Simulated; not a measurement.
# HfS2 (P-3m1): phonons and vibrational spectra

Aim: the vibrations of HfS2 (P-3m1), their spectra, and whether the structure is stable.

Main program and level: unnamed code; DFT PBEsol, scalar-relativistic, plane waves, PAW.

**Measured values to reproduce.**

For HfS2, 1T layered (bulk crystal), “Stress-Tuned Optical Transitions in Layered 1T-MX2 (M=Hf, Zr, Sn; X=S, Se) Crystals” (2022, pmc:9565717) quotes earlier work: lattice constant a (a, quoted experimental value) 3.63 Å [Literature value; measurement temperature not stated.]; lattice constant c (c, quoted experimental value) 5.86 Å [Literature value; measurement temperature not stated.].

“Stress-Tuned Optical Transitions in Layered 1T-MX2 (M= Hf, Zr, Sn; X= S, Se) Crystals” (2022, arxiv:2210.12074) quotes from earlier work for HfS2, 1T octahedral layered (bulk crystal): band gap (fundamental indirect gap, quoted from earlier experiment) 1.96 eV [Literature value; other experiments cited in the same table give 1.80 and 1.87 eV.].

## (1) The starting structure

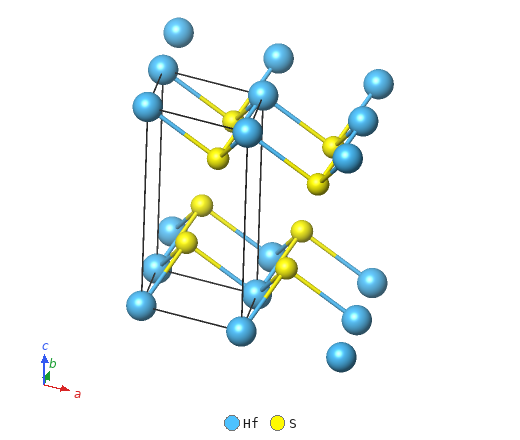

The cell as given, slightly off an axis (hafnium blue, sulfur yellow). 2×2×1 cells are drawn. Bonds to atoms that aren't drawn are left out. Some periodic images of atoms are drawn too.

## (2) Relaxation

The cell and atoms are relaxed, since residual forces and stress would shift the frequencies.

File input.yaml:

```yaml
crystal:
  lattice:
    - [3.63966418, 0.0, 0.0]
    - [-1.81983209, 3.1520416411, 0.0]
    - [0.0, 0.0, 6.05556247]
  atoms:
    - { symbol: Hf, position: [0.0, 0.0, 0.0] }
    - { symbol: S, position: [0.66666667, 0.33333333, 0.76395205] }
    - { symbol: S, position: [0.33333333, 0.66666667, 0.23604795] }
kpoints:
  mp_grid: { grid: [9, 9, 4] }
hamiltonian:
  xc: pbesol
scf:
  occupations: { method: gaussian, width: 0.02 }
output:
  forces: true
  stress: true
  eigenvalues: true
  write_density: true
  write_potential: true
  elf: true
  volumetric_format: npy
relax:
  adjacent_minimum: "off"
  f_tol: 0.005
  max_steps: 80
  cell: { stress_tol: 0.05 }
```

Run with:

```bash
dft run input.yaml --threads 4 --pin off --max-ram 14336MiB --backend cpu --events-out ev --progress --plain --runs-dir out
```

Numbers of over 12 decimals in the logs are rounded to 6 here.

The program printed:

```text
Engine: dft, aarch64-unknown-linux-gnu
Pseudopotentials: kind: paw
Pseudopotential: Hf, paw, valence charge 26, recommended cutoff 420 eV (normal), Hf.paw
Pseudopotential: S, paw, valence charge 6, recommended cutoff 420 eV (normal), S.paw
Functional definition: PBEsol
  exchange = pbesol_x
  correlation = pbesol_c
Crystal: 3 atoms, lattice volume = 69.472 Å³
Basis set: ecut = 420 eV, 1317 PW (Γ), exchange–correlation on 50×50×90 points (8 copies of the dense FFT grid, shifted against one another)
Bands: 23, of which v1, the nominal top of the filled ones, is band 19 counted from 1 (18 counted from 0)
Symmetry: 12 space group operations
Space group: P-3m1 (ITA 164), of the structure as read, at distance tolerance 4.1e-5 Å
k-points: 43 of 324
Non-local potential: Hf, projectors of the file, l = 0: 3, l = 1: 2, l = 2: 2, l = 3: 3
Non-local potential: S, projectors of the file, l = 0: 2, l = 1: 2, l = 2: 2
PAW form: soft (Blöchl's): semilocal exchange-correlation on the pseudo side does not see the compensation charge
PAW frozen core: Hf, regenerated for the run's functional, and the local potential with it (the file was generated under x = pbe(κ = 0.804, μ = 0.219515), c = pbe(β = 0.066725))
PAW frozen core: S, regenerated for the run's functional, and the local potential with it (the file was generated under x = pbe(κ = 0.804, μ = 0.219515), c = pbe(β = 0.066725))
PAW one-centre angular grid: Hf, 590 points (default); XC on 64 Gauss nodes
PAW one-centre angular grid: S, 110 points (default); XC on 64 Gauss nodes
Initial density: superposition of atomic densities (neutral atoms: chi_scale 0, normalization atom), corrected by the library's trained network
Initial wavefunctions: pseudopotential atomic-orbital guess
Functional: x = pbesol(κ = 0.804, μ = 0.123457), c = pbesol(β = 0.046)
SCF iter   1: F=—  HF=-17372.569688 eV  |F-HF|=—  |Δ(HF+E_count)|=         —  Δρ=5.43e-3  dr2=4.24e-2  ethr=1.77e-3  ⟨swp⟩=6.0  Hψ=4229  notcnv=0
preconditioner: auto → Resta (q_TF=auto, 2.467 Å⁻¹)  ε∞=5.4  [insulator: Δε(μ)=1.015 eV  Ē_g=11.631 eV  σ=0.020 eV  W_gap=1.00  n_scr=22 (ndim 8)  ℏωp=24.4 eV  f_vac=0.109  D(μ)=0.00/eV (n_scr^D=0)  ε∞_Penn≈5.4]
SCF iter   2: F=—  HF=-17372.560994 eV  |F-HF|=—  |Δ(HF+E_count)|=   8.69e-3  Δρ=1.64e-3  dr2=2.15e-3  ethr=1.12e-4  ⟨swp⟩=2.0  Hψ=1675  notcnv=0
SCF iter   3: F=—  HF=-17372.560920 eV  |F-HF|=—  |Δ(HF+E_count)|=   7.41e-5  Δρ=6.84e-4  dr2=3.04e-4  ethr=5.65e-6  ⟨swp⟩=2.0  Hψ=1629  notcnv=0
SCF iter   4: F=—  HF=-17372.560964 eV  |F-HF|=—  |Δ(HF+E_count)|=   4.41e-5  Δρ=3.64e-4  dr2=1.18e-4  ethr=8.01e-7  ⟨swp⟩=2.2  Hψ=1697  notcnv=0
SCF iter   5: F=—  HF=-17372.561014 eV  |F-HF|=—  |Δ(HF+E_count)|=   5.00e-5  Δρ=8.88e-5  dr2=9.16e-6  ethr=3.10e-7  ⟨swp⟩=2.8  Hψ=1592  notcnv=0
SCF iter   6: F=—  HF=-17372.561016 eV  |F-HF|=—  |Δ(HF+E_count)|=   2.63e-6  Δρ=2.55e-5  dr2=6.97e-7  ethr=2.41e-8  ⟨swp⟩=2.0  Hψ=1806  notcnv=0
SCF iter   7: F=-17372.561018 eV  HF=-17372.561017 eV  |F-HF|=5.24e-8  |Δ(HF+E_count)|=   9.86e-7  Δρ=6.29e-6  dr2=3.97e-8  ethr=2.63e-10  ⟨swp⟩=10.1  Hψ=7551  notcnv=0
SCF 1 converged in 7 iterations: F = -17372.561018 eV  dr2 = 3.97e-8
  greatest PAW one-centre occupation: 0.998 electrons in one spin orbital (limit 2), on the Hf atom at site 0 (counted from 0), in its partial waves of l = 3
relax step   1: F+E_penalty+E_count = -17372.56101752 eV  Δ(F+E_penalty+E_count) = +0.000e0 eV  max|allowed force component| = 1.261e-2 eV/Å  Δτ_max = 0.0000 Å  P = -1.480 GPa  Ω = 69.472 Å³  (7 SCF iters, dr2 threshold 1.00e-7 eV, accepted)
Crystal: 3 atoms, lattice volume = 65.613 Å³
Basis set: ecut = 420 eV, 1287 PW (Γ), exchange–correlation on 50×50×90 points (8 copies of the dense FFT grid, shifted against one another)
Initial density: handed on by an earlier stage of this run
Initial wavefunctions: those handed on with the density
iter 1 solved again at ethr=3.45e-4 eV; its pass at ethr=3.10e-3 eV (dr2=1.31e-1 eV) is discarded
SCF iter   1: F=—  HF=-17372.588306 eV  |F-HF|=—  |Δ(HF+E_count)|=         —  Δρ=6.87e-3  dr2=1.32e-1  ethr=3.45e-4  ⟨swp⟩=1.0  Hψ=5767  notcnv=0
preconditioner: auto → Resta (q_TF=auto, 2.491 Å⁻¹)  ε∞=5.6  [insulator: Δε(μ)=0.667 eV  Ē_g=11.720 eV  σ=0.020 eV  W_gap=1.00  n_scr=22 (ndim 8)  ℏωp=25.1 eV  f_vac=0.059  D(μ)=0.00/eV (n_scr^D=0)  ε∞_Penn≈5.6]
SCF iter   2: F=—  HF=-17372.563275 eV  |F-HF|=—  |Δ(HF+E_count)|=   2.50e-2  Δρ=2.60e-3  dr2=1.26e-2  ethr=3.45e-4  ⟨swp⟩=2.0  Hψ=1390  notcnv=0
SCF iter   3: F=—  HF=-17372.560205 eV  |F-HF|=—  |Δ(HF+E_count)|=   3.07e-3  Δρ=1.09e-3  dr2=2.08e-3  ethr=3.30e-5  ⟨swp⟩=2.0  Hψ=1757  notcnv=0
SCF iter   4: F=—  HF=-17372.559738 eV  |F-HF|=—  |Δ(HF+E_count)|=   4.67e-4  Δρ=6.44e-4  dr2=4.44e-4  ethr=5.48e-6  ⟨swp⟩=2.0  Hψ=1620  notcnv=0
SCF iter   5: F=—  HF=-17372.559669 eV  |F-HF|=—  |Δ(HF+E_count)|=   6.90e-5  Δρ=2.64e-4  dr2=5.79e-5  ethr=1.17e-6  ⟨swp⟩=2.0  Hψ=1634  notcnv=0
SCF iter   6: F=—  HF=-17372.559729 eV  |F-HF|=—  |Δ(HF+E_count)|=   6.01e-5  Δρ=6.06e-5  dr2=2.32e-6  ethr=1.52e-7  ⟨swp⟩=2.0  Hψ=1447  notcnv=0
SCF iter   7: F=-17372.559733 eV  HF=-17372.559733 eV  |F-HF|=1.40e-8  |Δ(HF+E_count)|=   3.79e-6  Δρ=1.01e-5  dr2=9.70e-8  ethr=7.89e-10  ⟨swp⟩=10.7  Hψ=9054  notcnv=0
SCF 2 converged in 7 iterations: F = -17372.559733 eV  dr2 = 9.70e-8
relax step   2: F+E_penalty+E_count = -17372.55973315 eV  Δ(F+E_penalty+E_count) = +1.284e-3 eV  max|allowed force component| = 1.753e-1 eV/Å  Δτ_max = 0.0633 Å  P = +0.533 GPa  Ω = 65.613 Å³  energy of the carried Pulay correction = +5.326e-4 eV  (7 SCF iters, dr2 threshold 3.00e-7 eV, rejected (line search))
Crystal: 3 atoms, lattice volume = 67.223 Å³
Basis set: ecut = 420 eV, 1293 PW (Γ), exchange–correlation on 50×50×90 points (8 copies of the dense FFT grid, shifted against one another)
iter 1 solved again at ethr=7.36e-5 eV; its pass at ethr=3.10e-3 eV (dr2=2.80e-2 eV) is discarded
SCF iter   1: F=—  HF=-17372.579374 eV  |F-HF|=—  |Δ(HF+E_count)|=         —  Δρ=3.18e-3  dr2=2.71e-2  ethr=7.36e-5  ⟨swp⟩=1.8  Hψ=5738  notcnv=0
preconditioner: auto → Resta (q_TF=auto, 2.481 Å⁻¹)  ε∞=5.5  [insulator: Δε(μ)=1.004 eV  Ē_g=11.686 eV  σ=0.020 eV  W_gap=1.00  n_scr=22 (ndim 8)  ℏωp=24.8 eV  f_vac=0.088  D(μ)=0.00/eV (n_scr^D=0)  ε∞_Penn≈5.5]
SCF iter   2: F=—  HF=-17372.574127 eV  |F-HF|=—  |Δ(HF+E_count)|=   5.25e-3  Δρ=1.29e-3  dr2=2.97e-3  ethr=7.14e-5  ⟨swp⟩=2.0  Hψ=1395  notcnv=0
SCF iter   3: F=—  HF=-17372.573444 eV  |F-HF|=—  |Δ(HF+E_count)|=   6.83e-4  Δρ=5.41e-4  dr2=4.81e-4  ethr=7.81e-6  ⟨swp⟩=2.0  Hψ=1583  notcnv=0
SCF iter   4: F=—  HF=-17372.573338 eV  |F-HF|=—  |Δ(HF+E_count)|=   1.06e-4  Δρ=3.19e-4  dr2=1.12e-4  ethr=1.27e-6  ⟨swp⟩=2.0  Hψ=1616  notcnv=0
SCF iter   5: F=—  HF=-17372.573326 eV  |F-HF|=—  |Δ(HF+E_count)|=   1.19e-5  Δρ=1.22e-4  dr2=1.25e-5  ethr=2.96e-7  ⟨swp⟩=2.0  Hψ=1633  notcnv=0
SCF iter   6: F=—  HF=-17372.573347 eV  |F-HF|=—  |Δ(HF+E_count)|=   2.06e-5  Δρ=3.03e-5  dr2=6.12e-7  ethr=3.30e-8  ⟨swp⟩=2.0  Hψ=1439  notcnv=0
SCF iter   7: F=—  HF=-17372.573346 eV  |F-HF|=—  |Δ(HF+E_count)|=   3.32e-7  Δρ=5.14e-6  dr2=2.51e-8  ethr=1.61e-9  ⟨swp⟩=2.0  Hψ=1630  notcnv=0
SCF iter   8: F=—  HF=-17372.573346 eV  |F-HF|=—  |Δ(HF+E_count)|=   4.32e-8  Δρ=1.64e-6  dr2=2.60e-9  ethr=6.61e-11  ⟨swp⟩=2.0  Hψ=1781  notcnv=0
SCF iter   9: F=—  HF=-17372.573346 eV  |F-HF|=—  |Δ(HF+E_count)|=   4.85e-9  Δρ=6.14e-7  dr2=2.88e-10  ethr=6.84e-12  ⟨swp⟩=2.0  Hψ=1806  notcnv=0
SCF iter  10: F=-17372.573346 eV  HF=-17372.573346 eV  |F-HF|=7.28e-12  |Δ(HF+E_count)|=  4.98e-10  Δρ=1.11e-7  dr2=1.29e-11  ethr=1.00e-12  ⟨swp⟩=4.8  Hψ=5146  notcnv=0
SCF 3 converged in 10 iterations: F = -17372.573346 eV  dr2 = 1.29e-11
relax step   3: F+E_penalty+E_count = -17372.57334632 eV  Δ(F+E_penalty+E_count) = -1.233e-2 eV  max|allowed force component| = 1.436e-2 eV/Å  Δτ_max = 0.0298 Å  P = -0.024 GPa  Ω = 67.223 Å³  energy of the carried Pulay correction = +3.067e-4 eV  (10 SCF iters, accepted)
[...]
relax step   4: F+E_penalty+E_count = -17372.57365338 eV  Δ(F+E_penalty+E_count) = -3.071e-4 eV  max|allowed force component| = 1.893e-3 eV/Å  Δτ_max = 0.0083 Å  P = -0.015 GPa  Ω = 66.863 Å³  energy of the carried Pulay correction = +3.568e-4 eV  (7 SCF iters, dr2 threshold 1.29e-8 eV, accepted)
[...]
relax step   5: F+E_penalty+E_count = -17372.57384175 eV  Δ(F+E_penalty+E_count) = -1.884e-4 eV  max|allowed force component| = 5.598e-3 eV/Å  Δτ_max = 0.0084 Å  P = +0.002 GPa  Ω = 66.485 Å³  energy of the carried Pulay correction = +4.097e-4 eV  (6 SCF iters, dr2 threshold 3.35e-8 eV, accepted)
[...]
relax step   6: F+E_penalty+E_count = -17372.57385203 eV  Δ(F+E_penalty+E_count) = -1.029e-5 eV  max|allowed force component| = 1.670e-3 eV/Å  Δτ_max = 0.0001 Å  P = -0.001 GPa  Ω = 66.476 Å³  energy of the carried Pulay correction = +4.108e-4 eV  (5 SCF iters, dr2 threshold 1.96e-9 eV, accepted)
Basis set: ecut = 420 eV, 1291 PW (Γ), exchange–correlation on 50×50×80 points (8 copies of the dense FFT grid, shifted against one another)
Initial wavefunctions: pseudopotential atomic-orbital guess (no wavefunctions were taken with the density)
iter 1 solved again at ethr=2.76e-7 eV; its pass at ethr=3.10e-3 eV (dr2=1.05e-4 eV) is discarded
SCF iter   1: F=—  HF=-17372.573464 eV  |F-HF|=—  |Δ(HF+E_count)|=         —  Δρ=3.58e-5  dr2=1.06e-7  ethr=2.76e-7  ⟨swp⟩=3.0  Hψ=6918  notcnv=0
SCF iter   2: F=—  HF=-17372.573465 eV  |F-HF|=—  |Δ(HF+E_count)|=   9.91e-7  Δρ=2.75e-5  dr2=2.94e-7  ethr=2.80e-10  ⟨swp⟩=3.1  Hψ=2401  notcnv=0
SCF iter   3: F=—  HF=-17372.573465 eV  |F-HF|=—  |Δ(HF+E_count)|=   6.25e-8  Δρ=1.39e-5  dr2=3.93e-8  ethr=2.80e-10  ⟨swp⟩=2.0  Hψ=1784  notcnv=0
SCF iter   4: F=—  HF=-17372.573465 eV  |F-HF|=—  |Δ(HF+E_count)|=   9.38e-9  Δρ=3.41e-6  dr2=2.65e-9  ethr=1.03e-10  ⟨swp⟩=2.6  Hψ=1871  notcnv=0
SCF iter   5: F=—  HF=-17372.573465 eV  |F-HF|=—  |Δ(HF+E_count)|=  8.59e-10  Δρ=5.29e-7  dr2=6.01e-11  ethr=6.97e-12  ⟨swp⟩=2.0  Hψ=1754  notcnv=0
SCF iter   6: F=-17372.573465 eV  HF=-17372.573465 eV  |F-HF|=7.28e-12  |Δ(HF+E_count)|=  1.02e-10  Δρ=1.34e-7  dr2=6.49e-12  ethr=1.00e-12  ⟨swp⟩=6.0  Hψ=4678  notcnv=0
SCF 7 converged in 6 iterations: F = -17372.573465 eV  dr2 = 6.49e-12
relax step   7: F+E_penalty+E_count = -17372.57346460 eV  Δ(F+E_penalty+E_count) = +3.874e-4 eV  max|allowed force component| = 1.439e-3 eV/Å  Δτ_max = 0.0000 Å  P = -0.002 GPa  Ω = 66.476 Å³  stress off target by 1.24e-2 GPa  SCF on the basis re-selected at this cell (its energy is not comparable with the rows above)  (6 SCF iters)
basis re-selected at this cell: Δ(F+E_penalty+E_count) = +3.874e-4 eV, ΔP = -0.001 GPa vs the last step (what re-selecting the basis moved, of the pressure what is left beyond the Pulay correction that the steps carried, after the strain that the cell walked since its last selection, with what the two solves' SCF thresholds leave and, on support functions, any second-order correction that the steps lacked; it is no measure of the basis error at this ecutwfc). The dense FFT grid was sized anew with the basis: this SCF ran on 25×25×40 points, the steps before it on 25×25×45, so part of this shift can come from that change (see relax.cell in the input reference). [rest of the remark cut]
SCF converged after 6 iterations
Free energy (F): -17372.573465 eV
Harris-Foulkes:  -17372.573465 eV  (|F-HF|=7.28e-12)
Internal energy: -17372.573465 eV  (E = F + TS)
E sigma→0 (E₀):  -17372.573465 eV
Fermi energy:    9.511286 eV
--- Per-component energies (eV) ---
  E_band       = -207.178702
  E_kinetic    = 634.999325
  E_local      = -8279.519281  (includes V_loc(G=0)·N_el)
  E_nonlocal   = -1180.778110
  E_hartree    = 3823.522487
  E_xc         = -489.750755
  E_vxc        = -440.427392  (∫ρ·V_xc dr)
  E_paw        = -7974.933476  (= ΣΔE_a)
  E_vpaw       = 1411.501741  (= ΣTr[D̂ρ^β])
  E_aug_tail   = 0.000002  (compensation charges beyond the density's cutoff)
  E_ewald      = -3907.488648
  E_core_change = 1.374990  (= ΣΔE_core)
  E_smearing   = -0.000000  (= −TS)
  E_closure    = 0.000000  (closes the sum)
  Σ components = -17372.573465   (vs F -17372.573465, Δ=0.00e0)
--- Forces (eV/Å), atoms counted from 1 ---
  atom   1  Hf     0.00000000     0.00000000     0.00000000
  atom   2  S      0.00000000    -0.00000000     0.00143850
  atom   3  S     -0.00000000     0.00000000    -0.00143850
  max |Σ_I F_I| component: 9.25e-18 eV/Å
--- Stress (GPa, compression-positive) ---
        0.003359       0.000000       0.000000
        0.000000       0.003359      -0.000000
        0.000000      -0.000000      -0.012361
  P = ⅓ Tr σ = -0.0019 GPa (-0.019 kbar)
--- Band table (eV; the first three rows and the last of 43) ---
  k-point 0: bands = [... 15 lower, 6.2552, 8.9953, 9.0303, 9.0303, 10.9711, 10.9711, 11.5277, 14.4772]
  k-point 1: bands = [... 15 lower, 6.2726, 8.1114, 8.9687, 8.9687, 10.9515, 10.9515, 11.7689, 14.6733]
  k-point 2: bands = [... 15 lower, 6.2905, 7.1578, 8.9084, 8.9084, 10.9317, 10.9317, 11.8766, 14.8859]
  k-point 42: bands = [... 15 lower, 5.2393, 6.7987, 7.1587, 7.1587, 11.8182, 12.3358, 12.3358, 15.3333]
--- Relaxed structure (6 steps of the walk, 5 accepted, 1 SCFs on fresh bases) ---
  F+E_penalty+E_count = -17372.57346460 eV   max|allowed force component| = 1.439e-3 eV/Å   (the final SCF, on the basis selected at the relaxed cell)
  cell:  # Å, volume = 66.4761 Å³
    - [3.592872, 0, -8.321217054511405e-18]
    - [-1.796436, 3.111519, 4.160608527255692e-18]
    - [-1.3844587634515486e-17, 0, 5.946362]
  atoms:
    - { symbol: Hf, position: [0, 0, 0] }
    - { symbol: S, position: [0.666667, 0.333333, 0.756273] }
    - { symbol: S, position: [0.333333, 0.666667, 0.243727] }
```

Elapsed: 8.1 s, on 4 threads of Arm Neoverse V2, shared host; peak memory 0.42 GiB; 29 s of CPU time.

Relaxation path:

| step | energy less that of the first step (eV) | largest force component (eV/Å) | pressure (GPa) | volume (Å³) |
| --- | --- | --- | --- | --- |
| 1 | 0.0000 | 0.0126 | -1.48 | 69.47 |
| 2 | 0.0013 | 0.1753 | 0.53 | 65.61 |
| 3 | -0.0123 | 0.0144 | -0.02 | 67.22 |
| 4 | -0.0126 | 0.0019 | -0.02 | 66.86 |
| 5 | -0.0128 | 0.0056 | 0.00 | 66.48 |
| 6 | -0.0128 | 0.0017 | 0.00 | 66.48 |
| 7* | -0.0124 | 0.0014 | 0.00 | 66.48 |

Relaxation steps marked * repeat the geometry before them on a plane-wave basis chosen anew for their cell, so energy and pressure can jump there. Relaxation step 2 was tried and not accepted.

Forces are held to the 12 operations that the run works with; a distortion that breaks them can't arise in this run.

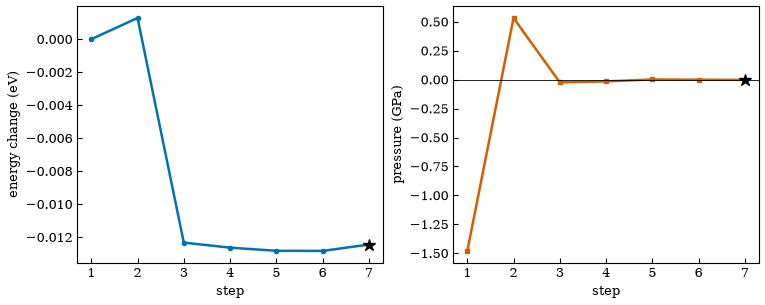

Energy and pressure along the relaxation. Stars mark steps on a basis chosen anew.

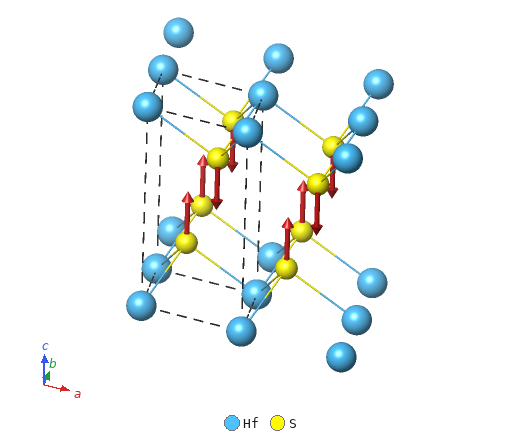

Displacements in the relaxation, exaggerated, measured against the changing cell; the longest in the cell stands for 0.05 Å. Bonds to atoms that aren't drawn are left out. 2×2×1 cells are drawn. Some periodic images of atoms are drawn too.

| conventional cell, symmetrised | before | after | change |
| --- | --- | --- | --- |
| a (Å) | 3.640 | 3.593 | -1.3 % |
| b (Å) | 3.640 | 3.593 | -1.3 % |
| c (Å) | 6.056 | 5.946 | -1.8 % |
| volume (Å³/atom) | 23.16 | 22.16 | -4.3 % |

The atoms that moved most (Å, as changes of fractional coordinates times the final cell):

| atom | dx | dy | dz | length |
| --- | --- | --- | --- | --- |
| S3 | 0.000 | 0.000 | 0.046 | 0.046 |
| S2 | 0.000 | 0.000 | -0.046 | 0.046 |

The relaxed structure:

```xyz
3
Lattice="3.5929 0.0000 0.0000 -1.7964 3.1115 0.0000 0.0000 0.0000 5.9464" Properties=species:S:1:pos:R:3 pbc="T T T"
Hf    0.0000    0.0000    0.0000
S     1.7964    1.0372    4.4971
S     0.0000    2.0743    1.4493
```

Numbers from this step:

| Property | Result |
| --- | --- |
| pressure | -0.001881 GPa |
| gap on the k-mesh | 0.9615 eV |
| volume per atom | 22.16 Å³ |
| direct gap on mesh | 1.821 eV |

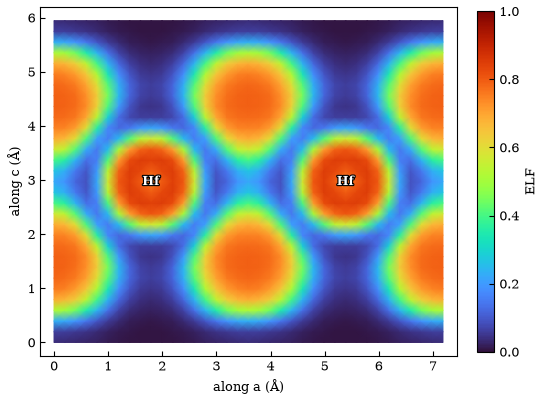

ELF in the ac plane at fractional y = 0.000, with atoms of Hf within 0.2 Å of it. It is the smooth field of the valence electrons, not physical close to the nuclei. The map starts off the cell's origin, so that atoms lie inside it.

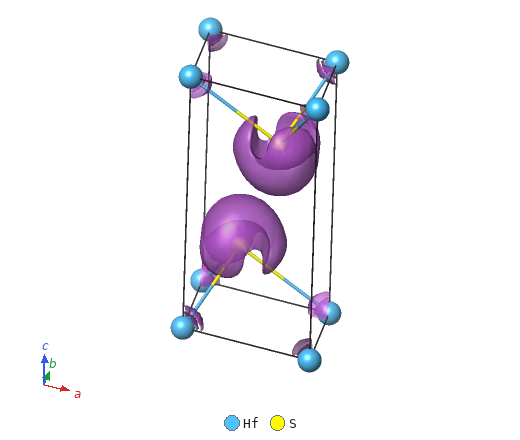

Surface of ELF = 0.84. Bonds to atoms that aren't drawn are left out.

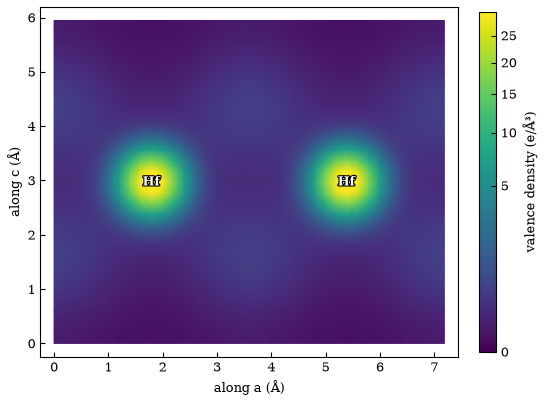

Valence density in the ac plane at fractional y = 0.000, with atoms of Hf within 0.2 Å of it. It is the smooth field of the valence electrons, not physical close to the nuclei. The map starts off the cell's origin, so that atoms lie inside it. The colour scale is stretched toward low values.

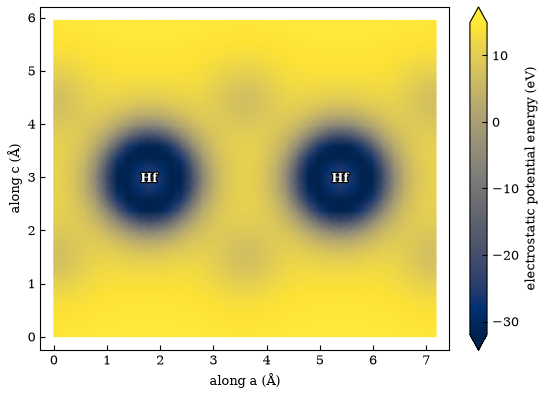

Electrostatic potential energy in the ac plane at fractional y = 0.000, with atoms of Hf within 0.2 Å of it. With pseudopotentials it is smooth inside the atoms' cores, unlike the true potential. The map starts off the cell's origin, so that atoms lie inside it.

In this step the volume went from 23.16 to 22.16 Å³/atom.

(Part 1 of 2 ends here.)

[Logs are printed without paths, hosts, clocks, repeated set-up lines and the standing remarks that a program may print on its own settings, such as how far it seeks lower states.]

[Hosts, paths, dates, database ids (printed as entryN), source tags and the programs' standing remarks are cut or masked in the printed files.]
